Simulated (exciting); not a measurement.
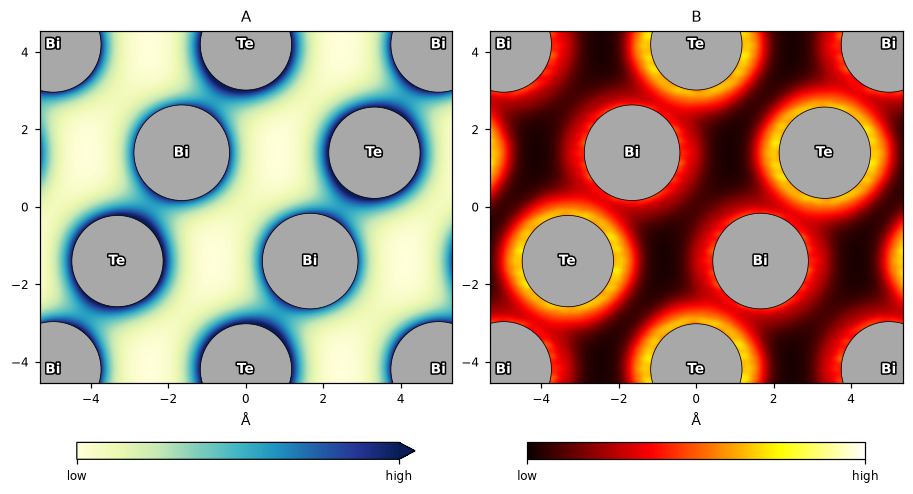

BiTe: 2 fields on the (110) plane of the conventional cell, with unlabelled colour scales. Grey discs cover the atomic cores.

Space group R-3m; a structure from a database of computed crystals, not necessarily the ambient phase.

Level of theory: exciting sodium, Kohn-Sham DFT of a periodic cell, B86bPBE with TS, all-electron LAPW+lo, shipped species files.

**Match the panels to the quantities (electron density and electron localisation function).**

Panel A: electron density. Panel B: electron localisation function. From the grid: Bi–Te (3.25 Å): ρ is about 0.21 e/Å³ halfway; the ELF peaks at about 0.65 in the valence shell of Te, 1.3 Å from its nucleus, and is about 0.40 at the midpoint.

Cost: the exciting run behind this (2 atoms in its input) needed 3.4 min (wall time) on one thread of Arm Neoverse V1. The host was shared with other jobs, which can slow a run.
